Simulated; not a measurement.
Single-point calculation of Al₃C (part 1 of 2)

System: Al₃C (slab, 4 atoms in the cell).
Method: DFT PBE, scalar-relativistic, plane waves, PAW, PAW set soft_1, spin-polarised.

The structure derives from an entry of the Crystallography Open Database. Figures and captions count atoms from 1; the log counts them from 0 in places.

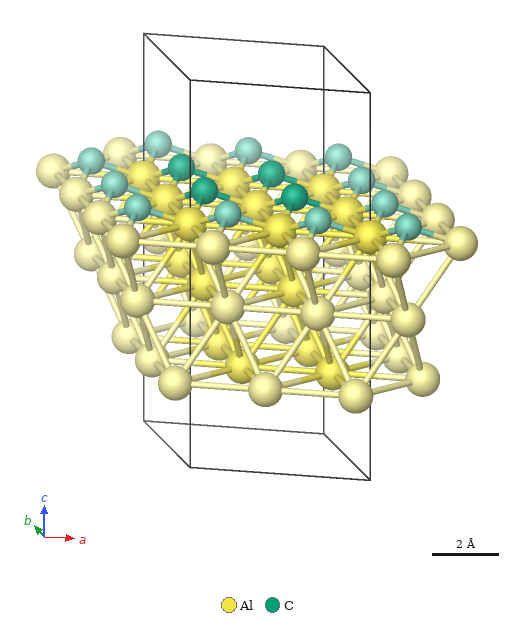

Figure 1. The structure (ball-and-stick view of the 2 × 2 repeat of the cell, with the vacuum cut short, seen slightly off an axis; neighbours outside the cell are drawn fainter). An atom can appear more than once, as a periodic image.

Input file
```yaml
crystal:
  lattice:
    - [2.8567582918, 0.0, 0.0]
    - [-1.4283791459, 2.4740252532, 0.0]
    - [0.0, 0.0, 21.601378209]
  atoms:
    - { symbol: Al, position: [0.6666666667, 0.3333333333, 0.18517337] }
    - { symbol: Al, position: [0.3333333333, 0.6666666667, 0.2916813796] }
    - { symbol: Al, position: [0.0, 0.0, 0.3981865474] }
    - { symbol: C, position: [0.3333333333, -0.3333333333, 0.4273513532], spin: 2.0 }
basis:
  ecutwfc: 420
kpoints:
  mp_grid: { grid: [9, 9, 1] }
hamiltonian:
  xc: pbe
  pseudopotentials: { kind: paw, paw: { folder: soft_1 } }
scf:
  occupations: { method: gaussian, width: 0.1 }
output:
  forces: true
  eigenvalues: true
  populations: true
  write_density: true
  write_potential: true
  elf: true
  volumetric_format: npy
magnetization:
  spin_polarized: true
efield:
  axis: 3
  dipole_correction: true
  ramp_width: 0.04
```

Hardware: 1 thread of Arm Neoverse V2, 24 GiB of memory available, shared host.

Launched with:
```bash
dft run input.yaml --threads 1 --pin off --max-ram 3072MiB --backend cpu --events-out ev --progress --plain --runs-dir out
```

What the program printed
```
Engine: dft, aarch64-unknown-linux-gnu
Pseudopotentials: kind: paw
Pseudopotential: Al, paw, valence charge 3, recommended cutoff 420 eV (normal), [file]
Pseudopotential: C, paw, valence charge 4, recommended cutoff 420 eV (normal), [file]
Functional definition: PBE
  parameter kappa = 0.804
  parameter beta = 0.06672455060314922
  exchange = pbe_x(kappa = kappa, mu = beta*pi^2/3)
  correlation = pbe_c(beta = beta)
Crystal: 4 atoms, lattice volume = 152.672 Å³
Basis set: ecut = 420 eV, 2989 PW (Γ), exchange–correlation on 40×40×300 points (8 copies of the dense FFT grid, shifted against one another)
Bands: 12, of which v1, the nominal top of the filled ones, is band 7 counted from 1 (6 counted from 0)
Symmetry: 6 space group operations
k-points: 12 of 81 (time reversal used)
Non-local potential: Al, projectors of the file, l = 0: 2, l = 1: 2, l = 2: 1
Non-local potential: C, projectors of the file, l = 0: 2, l = 1: 2, l = 2: 1
PAW form: soft (Blöchl's): semilocal exchange-correlation on the pseudo side does not see the compensation charge
PAW one-centre angular grid: Al, 110 points (default); XC on 64 Gauss nodes
PAW one-centre angular grid: C, 110 points (default); XC on 64 Gauss nodes
Initial density: superposition of atomic densities (neutral atoms: chi_scale 0, normalization atom)
Starting moments: Σ|m| = 2 μB on 1 of 4 sites
Initial wavefunctions: pseudopotential atomic-orbital guess
Functional: x = pbe(κ = 0.804, μ = 0.2195149727645171), c = pbe(β = 0.06672455060314922)
SCF iter   1: F=—  HF=-1864.228647 eV  |F-HF|=—  |Δ(HF+E_count)|=         —  Δρ=6.67e-2 (↑2.34e-2 ↓6.67e-2)  dr2=7.23e1  dr2_m=8.95e-1  M=0.330 μB ∫|m|=0.557 μB  β_m=0.30  ethr=3.10e-3  p=0.000 e·Å  D=1.01e-7 V/Å  ΔV_dip=-0.00 eV  dr2_dipole=2.34e1  V_vac-E_F(+/−)=8.21/8.21 eV  ⟨swp⟩=9.5  Hψ=2732  notcnv=0
efield: sawtooth ramp at fractional position 0.7863 (placed from the atoms, in the widest stretch of the axis that holds none; the zero of the levels goes with the place), width 0.0400; the density the first Hamiltonian is built on has a dipole p = 0.000 e·Å; the dipole correction subtracts the counter field D = 1.01e-7 V/Å, which shifts the + side's vacuum level by -0.00 eV against the − side's; the planar-averaged density in the ramp window peaks in size at 1.6e-7 e/Å³
preconditioner: auto → LDOS  [metal: Δε(μ)=0.078 eV  Ē_g=9.937 eV  σ=0.100 eV  W_gap=0.42  n_scr=12 (ndim 8)  ℏωp=10.7 eV  f_vac=0.531  D(μ)=2.02/eV (n_scr^D=10)]
spin=Collinear: LDOS preconditioning applied to the charge; magnetization (m = ρ↑ − ρ↓) channel mixes plain (no charge-response kernel on spin).
SCF iter   2: F=—  HF=-1861.077022 eV  |F-HF|=—  |Δ(HF+E_count)|=    3.15e0  Δρ=4.45e-2 (↑1.71e-2 ↓4.45e-2)  dr2=4.28e1  dr2_m=3.59e-1  M=0.394 μB ∫|m|=0.544 μB  β_m=0.30  ethr=3.10e-3  p=-0.034 e·Å  D=-4.03e-2 V/Å  ΔV_dip=0.87 eV  dr2_dipole=1.44e1  V_vac-E_F(+/−)=7.78/6.91 eV  ⟨swp⟩=2.7  Hψ=772  notcnv=0  defer=25  κ⁻¹=1.0e0(r=1)
preconditioner: auto → none  [insulator: Δε(μ)=0.109 eV  Ē_g=9.273 eV  σ=0.100 eV  W_gap=0.56  n_scr=12 (ndim 8)  ℏωp=10.8 eV  f_vac=0.537  D(μ)=1.41/eV (n_scr^D=8)  ε∞_Penn≈2.4]
SCF iter   3: F=—  HF=-1872.048645 eV  |F-HF|=—  |Δ(HF+E_count)|=    1.10e1  Δρ=7.14e-2 (↑7.14e-2 ↓4.91e-2)  dr2=3.68e2  dr2_m=2.32e-1  M=0.211 μB ∫|m|=0.249 μB  β_m=0.30  ethr=3.10e-3  p=-0.343 e·Å  D=-4.06e-1 V/Å  ΔV_dip=8.78 eV  dr2_dipole=1.71e2  V_vac-E_F(+/−)=8.61/-0.16 eV  ⟨swp⟩=6.7  Hψ=1214  notcnv=0  defer=23  κ⁻¹=7.1e-4(r=2)
SCF iter   4: F=—  HF=-1859.268140 eV  |F-HF|=—  |Δ(HF+E_count)|=    1.28e1  Δρ=1.93e-2 (↑1.93e-2 ↓1.22e-2)  dr2=8.27e0  dr2_m=3.54e-2  M=0.386 μB ∫|m|=0.430 μB  β_m=0.30  ethr=3.10e-3  p=-0.044 e·Å  D=-5.18e-2 V/Å  ΔV_dip=1.12 eV  dr2_dipole=1.47e0  V_vac-E_F(+/−)=6.99/5.87 eV  ⟨swp⟩=4.1  Hψ=991  notcnv=0  defer=19  κ⁻¹=3.8e-4(r=3)
SCF iter   5: F=—  HF=-1858.911517 eV  |F-HF|=—  |Δ(HF+E_count)|=   3.57e-1  Δρ=1.22e-2 (↑1.22e-2 ↓8.53e-3)  dr2=2.11e0  dr2_m=1.87e-2  M=0.391 μB ∫|m|=0.422 μB  β_m=0.30  ethr=3.10e-3  p=-0.064 e·Å  D=-7.63e-2 V/Å  ΔV_dip=1.65 eV  dr2_dipole=5.52e-1  V_vac-E_F(+/−)=6.76/5.11 eV  ⟨swp⟩=2.4  Hψ=578  notcnv=0  defer=16  κ⁻¹=4.3e-5(r=4)
SCF iter   6: F=—  HF=-1858.962470 eV  |F-HF|=—  |Δ(HF+E_count)|=   5.10e-2  Δρ=8.69e-3 (↑4.84e-3 ↓8.69e-3)  dr2=2.58e0  dr2_m=1.09e-2  M=0.290 μB ∫|m|=0.401 μB  β_m=0.30  ethr=3.10e-3  p=-0.076 e·Å  D=-8.97e-2 V/Å  ΔV_dip=1.94 eV  dr2_dipole=8.34e-1  V_vac-E_F(+/−)=6.75/4.81 eV  ⟨swp⟩=2.5  Hψ=498  notcnv=0  defer=16  κ⁻¹=3.5e-5(r=5)
SCF iter   7: F=—  HF=-1858.924654 eV  |F-HF|=—  |Δ(HF+E_count)|=   3.78e-2  Δρ=5.46e-3 (↑2.53e-3 ↓5.46e-3)  dr2=1.04e0  dr2_m=6.01e-3  M=0.292 μB ∫|m|=0.373 μB  β_m=0.30  ethr=3.10e-3  p=-0.071 e·Å  D=-8.47e-2 V/Å  ΔV_dip=1.83 eV  dr2_dipole=3.85e-1  V_vac-E_F(+/−)=6.63/4.80 eV  ⟨swp⟩=1.7  Hψ=423  notcnv=0  defer=14  κ⁻¹=4.8e-6(r=6)
SCF iter   8: F=—  HF=-1858.912473 eV  |F-HF|=—  |Δ(HF+E_count)|=   1.22e-2  Δρ=6.37e-3 (↑6.37e-3 ↓1.67e-3)  dr2=6.08e-1  dr2_m=1.57e-2  M=0.196 μB ∫|m|=0.262 μB  β_m=0.30  ethr=3.10e-3  p=-0.076 e·Å  D=-9.04e-2 V/Å  ΔV_dip=1.95 eV  dr2_dipole=1.56e-1  V_vac-E_F(+/−)=6.54/4.58 eV  ⟨swp⟩=1.0  Hψ=339  notcnv=0  defer=14  κ⁻¹=6.6e-7(r=7)
SCF iter   9: F=—  HF=-1858.909040 eV  |F-HF|=—  |Δ(HF+E_count)|=   3.43e-3  Δρ=3.12e-3 (↑1.91e-3 ↓3.12e-3)  dr2=6.61e-2  dr2_m=8.22e-3  M=0.188 μB ∫|m|=0.253 μB  β_m=0.30  ethr=3.10e-3  p=-0.091 e·Å  D=-1.07e-1 V/Å  ΔV_dip=2.32 eV  dr2_dipole=1.28e-2  V_vac-E_F(+/−)=6.41/4.09 eV  ⟨swp⟩=1.2  Hψ=408  notcnv=0  defer=16  κ⁻¹=1.2e-7(r=8)
SCF iter  10: F=—  HF=-1858.912051 eV  |F-HF|=—  |Δ(HF+E_count)|=   3.01e-3  Δρ=3.43e-3 (↑3.43e-3 ↓2.05e-3)  dr2=3.89e-2  dr2_m=1.04e-2  M=0.132 μB ∫|m|=0.196 μB  β_m=0.30  ethr=5.08e-4  p=-0.084 e·Å  D=-1.00e-1 V/Å  ΔV_dip=2.16 eV  dr2_dipole=1.01e-2  V_vac-E_F(+/−)=6.39/4.23 eV  ⟨swp⟩=1.4  Hψ=334  notcnv=0  defer=20  κ⁻¹=9.6e-8(r=8)
SCF iter  11: F=—  HF=-1858.915424 eV  |F-HF|=—  |Δ(HF+E_count)|=   3.37e-3  Δρ=2.65e-3 (↑2.65e-3 ↓1.89e-3)  dr2=1.27e-2  dr2_m=7.14e-3  M=0.116 μB ∫|m|=0.175 μB  β_m=0.30  ethr=2.99e-4  p=-0.086 e·Å  D=-1.02e-1 V/Å  ΔV_dip=2.21 eV  dr2_dipole=3.14e-3  V_vac-E_F(+/−)=6.40/4.19 eV  ⟨swp⟩=1.4  Hψ=286  notcnv=0  defer=20  κ⁻¹=8.9e-8(r=8)
SCF iter  12: F=—  HF=-1858.917896 eV  |F-HF|=—  |Δ(HF+E_count)|=   2.47e-3  Δρ=2.03e-3 (↑2.03e-3 ↓1.85e-3)  dr2=8.07e-4  dr2_m=5.26e-3  M=0.099 μB ∫|m|=0.154 μB  β_m=0.57  ethr=9.76e-5  p=-0.088 e·Å  D=-1.04e-1 V/Å  ΔV_dip=2.25 eV  dr2_dipole=1.71e-4  V_vac-E_F(+/−)=6.38/4.13 eV  ⟨swp⟩=1.8  Hψ=308  notcnv=0  defer=20
Mixer restart at iter 12: flushing history
spin-set hold released at iteration 12 (site moments contracting): the magnetisation degrees of freedom join the quasi-Newton model from the next iteration; the mixer history was flushed
SCF iter  13: F=—  HF=-1858.926102 eV  |F-HF|=—  |Δ(HF+E_count)|=   8.21e-3  Δρ=2.83e-3 (↑6.23e-4 ↓2.83e-3)  dr2=1.88e-1  dr2_m=3.32e-3  M=0.065 μB ∫|m|=0.113 μB  β_m=0.57  ethr=6.21e-6  p=-0.083 e·Å  D=-9.80e-2 V/Å  ΔV_dip=2.12 eV  dr2_dipole=7.03e-2  V_vac-E_F(+/−)=6.31/4.19 eV  ⟨swp⟩=2.5  Hψ=478  notcnv=0  defer=20  κ⁻¹=1.0e0(r=1)
density mixer auto → broyden: no gap read (density of states about μ 1.35 of a free-electron gas's, 12 screened modes)
SCF iter  14: F=—  HF=-1858.921930 eV  |F-HF|=—  |Δ(HF+E_count)|=   4.17e-3  Δρ=1.57e-3 (↑1.57e-3 ↓1.48e-3)  dr2=5.18e-4  dr2_m=3.26e-3  M=0.065 μB ∫|m|=0.111 μB  β_m=0.41  ethr=6.21e-6  p=-0.089 e·Å  D=-1.05e-1 V/Å  ΔV_dip=2.28 eV  dr2_dipole=2.00e-4  V_vac-E_F(+/−)=6.39/4.11 eV  ⟨swp⟩=1.8  Hψ=374  notcnv=0  defer=20  κ⁻¹=4.2e-4(r=2)
SCF iter  15: F=—  HF=-1858.926745 eV  |F-HF|=—  |Δ(HF+E_count)|=   4.81e-3  Δρ=6.13e-4 (↑4.97e-4 ↓6.13e-4)  dr2=5.36e-3  dr2_m=3.84e-4  M=0.016 μB ∫|m|=0.045 μB  β_m=0.79  ethr=3.99e-6  p=-0.088 e·Å  D=-1.04e-1 V/Å  ΔV_dip=2.25 eV  dr2_dipole=1.79e-3  V_vac-E_F(+/−)=6.41/4.16 eV  ⟨swp⟩=2.9  Hψ=613  notcnv=0  defer=20  κ⁻¹=4.0e-4(r=3)
SCF iter  16: F=—  HF=-1858.926931 eV  |F-HF|=—  |Δ(HF+E_count)|=   1.86e-4  Δρ=3.31e-4 (↑3.31e-4 ↓1.40e-4)  dr2=8.47e-4  dr2_m=6.58e-5  M=-0.009 μB ∫|m|=0.010 μB  β_m=0.30  ethr=3.99e-6  p=-0.090 e·Å  D=-1.06e-1 V/Å  ΔV_dip=2.29 eV  dr2_dipole=2.05e-4  V_vac-E_F(+/−)=6.40/4.10 eV  ⟨swp⟩=2.0  Hψ=491  notcnv=0  defer=20  κ⁻¹=4.2e-5(r=4)
SCF iter  17: F=—  HF=-1858.927139 eV  |F-HF|=—  |Δ(HF+E_count)|=   2.08e-4  Δρ=1.43e-4 (↑1.13e-4 ↓1.43e-4)  dr2=9.41e-5  dr2_m=1.86e-5  M=0.003 μB ∫|m|=0.016 μB  β_m=0.30  ethr=3.99e-6  p=-0.089 e·Å  D=-1.06e-1 V/Å  ΔV_dip=2.29 eV  dr2_dipole=2.55e-5  V_vac-E_F(+/−)=6.40/4.11 eV  ⟨swp⟩=2.2  Hψ=405  notcnv=0  defer=20  κ⁻¹=6.6e-6(r=5)
SCF iter  18: F=—  HF=-1858.927312 eV  |F-HF|=—  |Δ(HF+E_count)|=   1.74e-4  Δρ=9.28e-5 (↑9.28e-5 ↓6.60e-5)  dr2=4.27e-4  dr2_m=1.95e-6  M=-0.001 μB ∫|m|=0.005 μB  β_m=0.96  ethr=7.24e-7  p=-0.089 e·Å  D=-1.06e-1 V/Å  ΔV_dip=2.29 eV  dr2_dipole=1.34e-4  V_vac-E_F(+/−)=6.40/4.11 eV  ⟨swp⟩=2.0  Hψ=446  notcnv=0  defer=20  κ⁻¹=1.8e-6(r=6)
SCF iter  19: F=—  HF=-1858.927299 eV  |F-HF|=—  |Δ(HF+E_count)|=   1.31e-5  Δρ=4.48e-5 (↑4.29e-5 ↓4.48e-5)  dr2=2.63e-7  dr2_m=2.66e-6  M=-0.003 μB ∫|m|=0.003 μB  β_m=1.20  ethr=7.24e-7  p=-0.089 e·Å  D=-1.06e-1 V/Å  ΔV_dip=2.29 eV  dr2_dipole=2.28e-8  V_vac-E_F(+/−)=6.40/4.11 eV  ⟨swp⟩=1.1  Hψ=277  notcnv=0  defer=20  κ⁻¹=6.0e-7(r=7)
SCF iter  20: F=—  HF=-1858.927309 eV  |F-HF|=—  |Δ(HF+E_count)|=   9.98e-6  Δρ=4.69e-5 (↑1.33e-5 ↓4.69e-5)  dr2=3.01e-5  dr2_m=1.10e-6  M=0.001 μB ∫|m|=0.003 μB  β_m=1.20  ethr=7.69e-10  p=-0.089 e·Å  D=-1.06e-1 V/Å  ΔV_dip=2.29 eV  dr2_dipole=9.39e-6  V_vac-E_F(+/−)=6.40/4.11 eV  ⟨swp⟩=20.0  Hψ=3511  notcnv=0  κ⁻¹=1.3e-7(r=8)
SCF iter  21: F=—  HF=-1858.927312 eV  |F-HF|=—  |Δ(HF+E_count)|=   2.53e-6  Δρ=1.06e-5 (↑6.54e-6 ↓1.06e-5)  dr2=5.98e-7  dr2_m=9.74e-8  M=-0.000 μB ∫|m|=0.000 μB  β_m=0.30  ethr=2.02e-9  p=-0.089 e·Å  D=-1.06e-1 V/Å  ΔV_dip=2.29 eV  dr2_dipole=1.84e-7  V_vac-E_F(+/−)=6.40/4.11 eV  ⟨swp⟩=3.4  Hψ=595  notcnv=0  κ⁻¹=8.6e-8(r=8)
SCF iter  22: F=—  HF=-1858.927312 eV  |F-HF|=—  |Δ(HF+E_count)|=   3.93e-7  Δρ=1.79e-6 (↑1.79e-6 ↓7.65e-7)  dr2=6.72e-8  dr2_m=1.46e-9  M=0.000 μB ∫|m|=0.000 μB  β_m=0.70  ethr=7.69e-10  p=-0.089 e·Å  D=-1.06e-1 V/Å  ΔV_dip=2.29 eV  dr2_dipole=1.98e-8  V_vac-E_F(+/−)=6.40/4.11 eV  ⟨swp⟩=10.7  Hψ=2177  notcnv=0  κ⁻¹=2.1e-7(r=8)
SCF iter  23: F=—  HF=-1858.927312 eV  |F-HF|=—  |Δ(HF+E_count)|=   8.40e-8  Δρ=1.14e-6 (↑1.14e-6 ↓4.50e-7)  dr2=4.02e-8  dr2_m=3.87e-10  M=0.000 μB ∫|m|=0.000 μB  β_m=0.30  ethr=5.17e-10  p=-0.089 e·Å  D=-1.06e-1 V/Å  ΔV_dip=2.29 eV  dr2_dipole=1.31e-8  V_vac-E_F(+/−)=6.40/4.11 eV  ⟨swp⟩=9.3  Hψ=1685  notcnv=0  κ⁻¹=1.2e-7(r=8)
SCF iter  24: F=—  HF=-1858.927312 eV  |F-HF|=—  |Δ(HF+E_count)|=   4.07e-8  Δρ=3.47e-7 (↑1.74e-7 ↓3.47e-7)  dr2=1.25e-10  dr2_m=7.12e-11  M=0.000 μB ∫|m|=0.000 μB  β_m=0.30  ethr=3.09e-10  p=-0.089 e·Å  D=-1.06e-1 V/Å  ΔV_dip=2.29 eV  dr2_dipole=1.49e-11  V_vac-E_F(+/−)=6.40/4.11 eV  ⟨swp⟩=9.5  Hψ=1675  notcnv=0  κ⁻¹=3.7e-8(r=8)
SCF iter  25: F=—  HF=-1858.927312 eV  |F-HF|=—  |Δ(HF+E_count)|=   1.15e-8  Δρ=2.09e-7 (↑1.32e-7 ↓2.09e-7)  dr2=3.33e-11  dr2_m=3.28e-11  M=0.000 μB ∫|m|=0.000 μB  β_m=0.51  ethr=1.00e-12  p=-0.089 e·Å  D=-1.06e-1 V/Å  ΔV_dip=2.29 eV  dr2_dipole=9.03e-12  V_vac-E_F(+/−)=6.40/4.11 eV  ⟨swp⟩=8.2  Hψ=1518  notcnv=0  κ⁻¹=8.1e-9(r=8)
SCF iter  26: F=-1858.927312 eV  HF=-1858.927312 eV  |F-HF|=2.25e-11  |Δ(HF+E_count)|=   5.34e-9  Δρ=4.75e-8 (↑4.75e-8 ↓4.70e-8)  dr2=1.73e-11  dr2_m=2.89e-12  M=-0.000 μB ∫|m|=0.000 μB  ethr=1.00e-12  p=-0.089 e·Å  D=-1.06e-1 V/Å  ΔV_dip=2.29 eV  dr2_dipole=3.61e-12  V_vac-E_F(+/−)=6.40/4.11 eV  ⟨swp⟩=8.3  Hψ=1527  notcnv=0
SCF 1 converged in 26 iterations: F = -1858.927312 eV  dr2 = 1.73e-11
  greatest PAW one-centre occupation: 0.735 electrons in one spin orbital (limit 2), on the C atom at site 3 (counted from 0), in its partial waves of l = 0
```

Timing: the PBE single point behind this (4 atoms in its input) took 17 s of wall time on one thread of Arm Neoverse V2. The machine was shared, so the time is rough. The program was a development build.
